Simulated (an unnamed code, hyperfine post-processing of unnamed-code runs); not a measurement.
# Reading the 7Li spectrum of LiFePO4

Calculated values: DFT, PBEsol+U, plane-wave PAW, default files (PAW set soft_2), collinear spin, scalar-relativistic (unnamed code), contact and point-dipole shifts scaled to 320 K with Θ = 0 K (a pure Curie law); spin-only moments, above the ordering temperature.

```
Fe P O Li
1.0
     4.79932    0.00000    0.00000
     0.00000   10.41440    0.00000
    -4.79754    0.00000    6.24350
Fe P O Li
4 4 16 4
Direct
  0.00000 0.50000 0.50000
  0.00000 0.00000 0.00000
  0.50000 0.50000 0.00000
  0.50000 0.00000 0.50000
  0.32960 0.90645 0.75000
  0.32960 0.59355 0.25000
  0.67040 0.40645 0.75000
  0.67040 0.09355 0.25000
  0.65024 0.84223 0.95403
  0.24213 0.84224 0.54591
  0.65024 0.65777 0.45403
  0.24213 0.65776 0.04591
  0.34976 0.34223 0.54597
  0.75787 0.34224 0.95409
  0.75787 0.15776 0.45409
  0.34976 0.15777 0.04597
  0.00451 0.91569 0.75003
  0.00451 0.58431 0.25003
  0.99549 0.41569 0.74997
  0.99549 0.08431 0.24997
  0.53390 0.95401 0.25000
  0.53390 0.54599 0.75000
  0.46610 0.45401 0.25000
  0.46610 0.04599 0.75000
  0.75270 0.78903 0.25006
  0.75270 0.71097 0.75006
  0.24730 0.28903 0.24994
  0.24730 0.21097 0.74994
```

7Li MAS at 4.7 T (77.8 MHz), 60 kHz, 320 K; contact and dipolar shift alone, no orbital or quadrupolar part; lines under 1.5 % of the strongest are left out. NMR lines, with heights relative to the strongest:

```csv
position (ppm),intensity
-697.1,14
74.3,100
845.8,10
1617.2,3.0
```

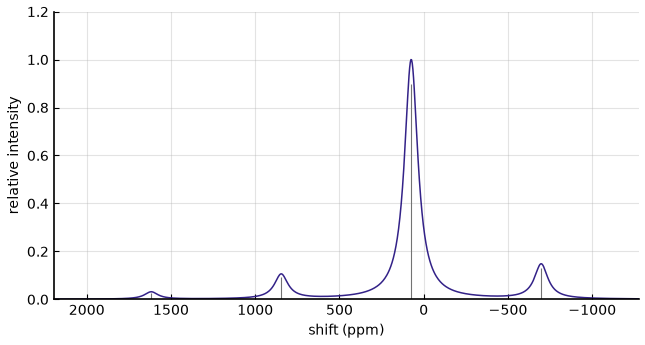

The NMR spectrum, broadened with Lorentzians of width 96 ppm; bars mark the lines.

Q: Find the isotropic shifts among the lines and assign them to the Li sites.

Sidebands are spaced by 771 ppm (the spinning rate over the resonance of 77.8 MHz). An isotropic line need not be the tallest: it is the area-weighted centre of its own family of sidebands, and the one that stays put when the rate is changed. Isotropic shifts: 74 ppm for atom 25 and the 3 atoms equivalent to it (6 Fe through links of 94° (4), 111° (2) and 122° (2)), reduced anisotropy 996 ppm.

Cost of the run (unnamed code, SCF and fields at the nuclei, PBEsol+U, spin-polarised, LiFePO4, 28 atoms, k-mesh 6×3×4, cutoff 420 eV): 2.7 min of wall time on 4 threads of Arm Neoverse V1, shared host.

[Logs are printed without paths, hosts, clocks, repeated set-up lines and the standing remarks that a program may print on its own settings, such as how far it seeks lower states.]

[Hosts, paths, dates, database ids (printed as entryN), source tags and the programs' standing remarks are cut or masked in the printed files.]
